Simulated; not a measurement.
Single-point calculation of CsInCl₃

- system: CsInCl₃ (Fm-3m, 10 atoms in the cell)
- method: DFT LDA, scalar-relativistic, plane waves, PAW, no spin polarisation

The structure derives from a Materials Project entry. Figures and captions count atoms from 1; the log counts them from 0 in places.

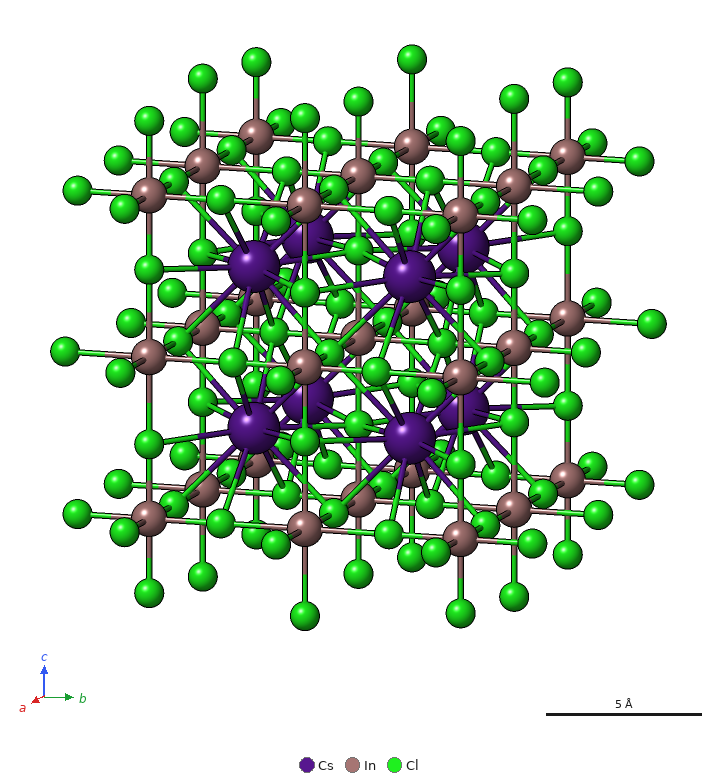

Fig. 1: The input geometry (ball-and-stick view of the cell 4 times as large as that of the calculation, set on its symmetry axes, seen slightly off an axis; bonded neighbours outside the cell are drawn too).

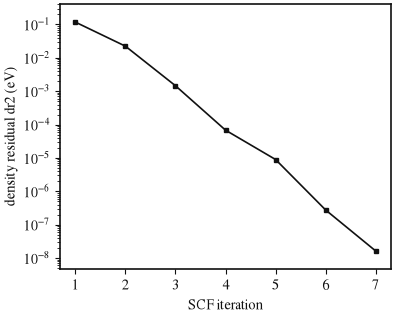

Fig. 2: Convergence of the self-consistent field: density residual dr2 against the SCF iteration. The residual falls at every step.

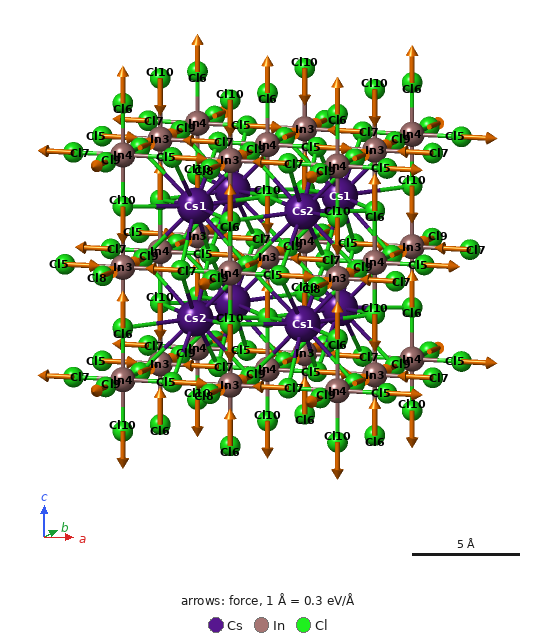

Fig. 3: Forces on the atoms as orange arrows (ball-and-stick view of the cell 4 times as large as that of the calculation, set on its symmetry axes, seen slightly off an axis; bonded neighbours outside the cell are drawn too; atoms are numbered from 1 in the order of the input). The largest act on all 6 Cl atoms (0.54 eV/Å). The geometry is not a stationary point of this energy.

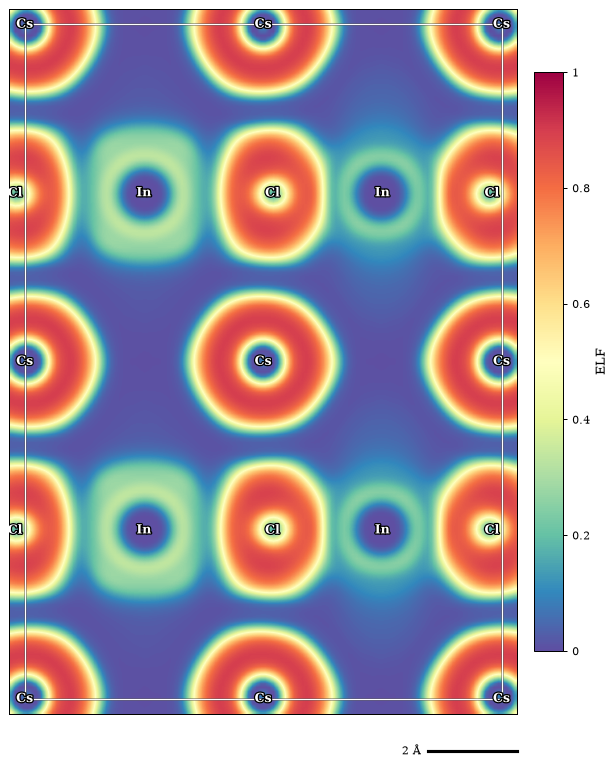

Fig. 4: Electron localisation function on the (110) plane of the conventional cell. The section cuts through Cs, In and Cl sites. In–Cl (2.45 Å): the ELF is about 0.35 at the midpoint. Cs–Cl (3.77 Å): the ELF is about 0.05 at the midpoint, as expected for ionic bonding with no shared pair. The strong features right at Cs lie inside the PAW spheres (semicore, d or f shells) and say nothing about bonding. Core electrons are frozen (PAW), so the fields are smoothed inside the atomic spheres.

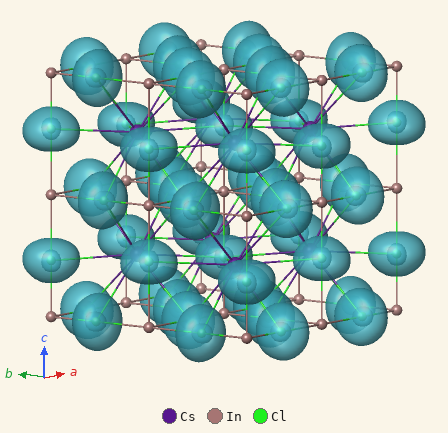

Fig. 5: Isosurface of the ELF at 0.75 (cyan), seen at an oblique angle. Only the valence region is drawn (cores and ρ < 0.01 e/Å³ removed). Sticks mark near contacts. The outline is the cell set on symmetry axes. Values along the shortest contacts: In–Cl (2.45 Å): the ELF is about 0.35 at the midpoint.

The input and output of the run follow.

Input
```yaml
crystal:
  lattice:
    - [0.0, 5.3199946635, 5.3199946635]
    - [5.3199946635, 0.0, 5.3199946635]
    - [5.3199946635, 5.3199946635, 0.0]
  atoms:
    - { symbol: Cs, position: [0.75, 0.75, 0.75] }
    - { symbol: Cs, position: [0.25, 0.25, 0.25] }
    - { symbol: In, position: [0.5, 0.5, 0.5] }
    - { symbol: In, position: [0.0, 0.0, 0.0] }
    - { symbol: Cl, position: [0.76987871, 0.23012129, 0.23012129] }
    - { symbol: Cl, position: [0.23012129, 0.23012129, 0.76987871] }
    - { symbol: Cl, position: [0.23012129, 0.76987871, 0.76987871] }
    - { symbol: Cl, position: [0.23012129, 0.76987871, 0.23012129] }
    - { symbol: Cl, position: [0.76987871, 0.23012129, 0.76987871] }
    - { symbol: Cl, position: [0.76987871, 0.76987871, 0.23012129] }
basis:
  ecutwfc: 420
  fft_grid_basis: typed
kpoints:
  mp_grid: { grid: [4, 4, 4] }
hamiltonian:
  xc: lda
  pseudopotentials: { kind: paw }
scf:
  occupations: { method: gaussian, width: 0.05 }
output:
  forces: true
  stress: true
  eigenvalues: true
  bader: true
  write_density: true
  volumetric_format: npy
  elf: true
```

Launched with:
```bash
dft run input.yaml --threads 2 --pin off --max-ram 4096MiB --backend cpu --events-out ev --progress --plain --runs-dir out
```

Output
```
Engine: dft, aarch64-unknown-linux-gnu
Pseudopotentials: kind: paw
Pseudopotential: Cs, paw, valence charge 9, recommended cutoff 420 eV (normal), Cs.paw
Pseudopotential: In, paw, valence charge 13, recommended cutoff 420 eV (normal), In.paw
Pseudopotential: Cl, paw, valence charge 7, recommended cutoff 420 eV (normal), Cl.paw
Functional definition: SPW92
  exchange = slater_x
  correlation = pw_c
Crystal: 10 atoms, lattice volume = 301.137 Å³
Basis set: ecut = 420 eV, 5961 PW (Γ)
Bands: 53, of which v1, the nominal top of the filled ones, is band 43 counted from 1 (42 counted from 0)
Symmetry: 48 space group operations
Space group: Fm-3m (ITA 225), of the structure as read, at distance tolerance 6.7e-5 Å
k-points: 8 of 64
Non-local potential: Cs, projectors of the file, l = 0: 3, l = 1: 2, l = 2: 2, l = 3: 2
Non-local potential: In, projectors of the file, l = 0: 2, l = 1: 2, l = 2: 2, l = 3: 2
Non-local potential: Cl, projectors of the file, l = 0: 2, l = 1: 2, l = 2: 2
PAW form: soft (Blöchl's): semilocal exchange-correlation on the pseudo side does not see the compensation charge
PAW frozen core: Cs, regenerated for the run's functional, and the local potential with it (the file was generated under x = pbe(κ = 0.804, μ = 0.2195149727645171), c = pbe(β = 0.06672455060314922))
PAW frozen core: In, regenerated for the run's functional, and the local potential with it (the file was generated under x = pbe(κ = 0.804, μ = 0.2195149727645171), c = pbe(β = 0.06672455060314922))
PAW frozen core: Cl, regenerated for the run's functional, and the local potential with it (the file was generated under x = pbe(κ = 0.804, μ = 0.2195149727645171), c = pbe(β = 0.06672455060314922))
PAW one-centre angular grid: Cs, 194 points (default); XC on 64 Gauss nodes
PAW one-centre angular grid: In, 590 points (default); XC on 64 Gauss nodes
PAW one-centre angular grid: Cl, 110 points (default); XC on 64 Gauss nodes
Initial density: superposition of atomic densities (neutral atoms: chi_scale 0, normalization atom), corrected by the library's trained network
Initial wavefunctions: pseudopotential atomic-orbital guess
Functional: x = slater, c = lda
SCF iter   1: F=—  HF=-28202.936852 eV  |F-HF|=—  |Δ(HF+E_count)|=         —  Δρ=6.20e-3  dr2=1.18e-1  ethr=1.77e-3  ⟨swp⟩=10.4  Hψ=2211  notcnv=0  defer=2
preconditioner: auto → Resta (q_TF=auto, 2.214 Å⁻¹)  ε∞=3.3  [insulator: Δε(μ)=1.324 eV  Ē_g=12.826 eV  σ=0.050 eV  W_gap=1.00  n_scr=58 (ndim 8)  ℏωp=19.4 eV  f_vac=0.041  D(μ)=0.00/eV (n_scr^D=0)  ε∞_Penn≈3.3]
SCF iter   2: F=—  HF=-28202.899453 eV  |F-HF|=—  |Δ(HF+E_count)|=   3.74e-2  Δρ=2.80e-3  dr2=2.24e-2  ethr=1.37e-4  ⟨swp⟩=2.1  Hψ=872  notcnv=0  defer=23
SCF iter   3: F=—  HF=-28202.892947 eV  |F-HF|=—  |Δ(HF+E_count)|=   6.51e-3  Δρ=6.36e-4  dr2=1.46e-3  ethr=2.61e-5  ⟨swp⟩=2.8  Hψ=736  notcnv=0  defer=23
SCF iter   4: F=—  HF=-28202.892697 eV  |F-HF|=—  |Δ(HF+E_count)|=   2.50e-4  Δρ=1.08e-4  dr2=6.81e-5  ethr=1.70e-6  ⟨swp⟩=2.2  Hψ=700  notcnv=0  defer=23
SCF iter   5: F=—  HF=-28202.892616 eV  |F-HF|=—  |Δ(HF+E_count)|=   8.07e-5  Δρ=4.75e-5  dr2=8.98e-6  ethr=7.92e-8  ⟨swp⟩=2.0  Hψ=694  notcnv=0  defer=23
SCF iter   6: F=—  HF=-28202.892615 eV  |F-HF|=—  |Δ(HF+E_count)|=   1.97e-6  Δρ=8.13e-6  dr2=2.76e-7  ethr=1.04e-8  ⟨swp⟩=2.0  Hψ=731  notcnv=0  defer=26
SCF iter   7: F=-28202.892615 eV  HF=-28202.892615 eV  |F-HF|=7.97e-10  |Δ(HF+E_count)|=   4.72e-8  Δρ=2.27e-6  dr2=1.63e-8  ethr=1.16e-10  ⟨swp⟩=13.2  Hψ=2144  notcnv=0
SCF 1 converged in 7 iterations: F = -28202.892615 eV  dr2 = 1.63e-8
  greatest PAW one-centre occupation: 0.988 electrons in one spin orbital (limit 2), on the In atom at site 3 (counted from 0), in its partial waves of l = 2
SCF converged after 7 iterations
Free energy (F): -28202.892615 eV
Harris-Foulkes:  -28202.892615 eV  (|F-HF|=7.97e-10)
Internal energy: -28202.892615 eV  (E = F + TS)
E sigma→0 (E₀):  -28202.892615 eV
Fermi energy:    5.468468 eV
--- Per-component energies (eV) ---
  E_band       = -362.569254
  E_kinetic    = 1741.133890
  E_local      = -5231.195873  (includes V_loc(G=0)·N_el)
  E_nonlocal   = 989.497743
  E_hartree    = 1981.712618
  E_xc         = -1410.254308
  E_vxc        = -1186.618533  (∫ρ·V_xc dr)
  E_paw        = -21586.391147  (= ΣΔE_a)
  E_vpaw       = -638.812147  (= ΣTr[D̂ρ^β])
  E_aug_tail   = 0.000653  (compensation charges beyond the density's cutoff)
  E_ewald      = -4689.649326
  E_core_change = 2.253136  (= ΣΔE_core)
  E_smearing   = -0.000000  (= −TS)
  E_closure    = 0.000000  (closes the sum)
  Σ components = -28202.892615   (vs F -28202.892615, Δ=0.00e0)
--- Forces (eV/Å), atoms counted from 1 ---
  atom   1  Cs    -0.00000000    -0.00000000     0.00000000
  atom   2  Cs    -0.00000000    -0.00000000     0.00000000
  atom   3  In     0.00000000    -0.00000000     0.00000000
  atom   4  In     0.00000000    -0.00000000     0.00000000
  atom   5  Cl     0.53617942     0.00000000     0.00000000
  atom   6  Cl     0.00000000    -0.00000000     0.53617942
  atom   7  Cl    -0.53617942     0.00000000     0.00000000
  atom   8  Cl    -0.00000000     0.53617942    -0.00000000
  atom   9  Cl     0.00000000    -0.53617942     0.00000000
  atom  10  Cl     0.00000000    -0.00000000    -0.53617942
  max |Σ_I F_I| component: 4.44e-16 eV/Å
--- Stress (GPa, compression-positive) ---
        1.041005      -0.000000       0.000000
        0.000000       1.041005       0.000000
       -0.000000       0.000000       1.041005
  P = ⅓ Tr σ = 1.0410 GPa (10.410 kbar)
--- Band table (eV; the first three rows and the last of 8) ---
  k-point 0: bands = ["-16.4028", "-16.3879", "-11.0079", "-11.0079", "-10.9239", "-10.2861", "-10.2861", "-10.2861", "-9.6891", "-9.6891", "-9.6891", "-9.1074", "-9.1074", "-8.7027", "-8.7027", "-8.7027", "-8.4175", "-8.4175", "-3.3188", "-3.3188", "-3.3188", "-3.2061", "-3.2061", "-3.2061", "-2.9229", "-0.2932", "-0.2932", "-0.2932", "1.1996", "1.1996", "1.1996", "1.9060", "1.9060", "1.9060", "2.1241", "2.1241", "2.1407", "2.1407", "2.1407", "2.2158", "2.5578", "2.5578", "2.5578", "7.6109", "7.6109", "7.6109", "8.0858", "8.6722", "8.6722", "8.9655", "9.7495", "9.7495", "9.7495"]
  k-point 1: bands = ["-16.4002", "-16.3896", "-11.0049", "-11.0049", "-10.8929", "-10.3411", "-10.3085", "-10.3085", "-9.6890", "-9.6890", "-9.6889", "-9.0126", "-9.0126", "-8.7027", "-8.7027", "-8.7026", "-8.5062", "-8.5062", "-3.2838", "-3.2838", "-3.2403", "-3.2001", "-3.2001", "-3.1675", "-2.6663", "-0.8105", "-0.0940", "-0.0940", "1.0745", "1.2163", "1.2163", "1.4951", "1.7859", "1.7859", "1.7909", "1.7909", "1.9692", "2.1268", "2.1268", "2.4508", "2.4508", "2.4787", "3.2363", "6.9137", "8.2338", "8.2338", "8.5518", "9.0584", "9.0584", "9.2788", "9.9683", "10.0615", "10.0615"]
  k-point 2: bands = ["-16.3945", "-16.3944", "-11.0019", "-11.0019", "-10.8548", "-10.4029", "-10.3297", "-10.3297", "-9.6889", "-9.6889", "-9.6886", "-8.8620", "-8.8620", "-8.7026", "-8.7026", "-8.7024", "-8.6517", "-8.6517", "-3.2261", "-3.2261", "-3.2172", "-3.2172", "-3.1411", "-3.1342", "-2.2539", "-1.4267", "0.2108", "0.2108", "0.9662", "1.1789", "1.1789", "1.1808", "1.4000", "1.4000", "1.6594", "1.6594", "2.0612", "2.1190", "2.1190", "2.3710", "2.3824", "2.3824", "4.0134", "6.1507", "9.0114", "9.0114", "9.1758", "9.4934", "9.9008", "9.9008", "10.0834", "10.0834", "10.5280"]
  k-point 7: bands = ["-16.3941", "-16.3941", "-11.0353", "-11.0028", "-10.8676", "-10.3577", "-10.2939", "-10.2939", "-9.6887", "-9.6887", "-9.6887", "-9.0254", "-8.9835", "-8.7025", "-8.7025", "-8.7025", "-8.5659", "-8.5549", "-3.1926", "-3.1920", "-3.1883", "-3.1883", "-3.1346", "-3.1275", "-2.0606", "-0.9963", "-0.1729", "-0.1729", "0.7715", "0.9512", "0.9512", "1.3689", "1.4104", "1.6543", "1.6543", "1.7968", "1.7968", "1.9931", "2.0158", "2.0771", "2.3379", "2.3379", "4.7625", "6.9982", "8.6898", "8.6898", "9.7351", "9.9888", "9.9888", "10.2006", "10.2006", "10.3345", "10.5202"]
--- Bader charges: 10 sites ---
  site symbol  charge [e]  shift [e]
     0     Cs      0.8633     0.0000
     1     Cs      0.8633     0.0000
     2     In      0.8006     0.0000
     3     In      1.5059     0.0024
     4     Cl     -0.6722     0.0004
     5     Cl     -0.6722     0.0004
     6     Cl     -0.6722     0.0004
     7     Cl     -0.6722     0.0004
     8     Cl     -0.6722     0.0004
     9     Cl     -0.6722     0.0004
  estimated error of the sums over rays = 7.8e-4 e
```

Key numbers

| quantity | value |
| --- | --- |
| outcome | converged |
| space group (tolerance 0.01 Å) | Fm-3m (225) |
| electrons treated | 86 |
| free energy | −28202.8926 eV |
| Fermi energy | 5.468 eV |
| gap on the k-point mesh | 1.36 eV |
| pressure | 1.04 GPa |
| largest force (length of the vector) | 0.536 eV/Å |
| hardware | 2 threads of Arm Neoverse N1, 98 GiB of memory available, shared host |
| wall time | 54 s (CPU time 1.8 min) |
| peak memory | 0.59 GiB |
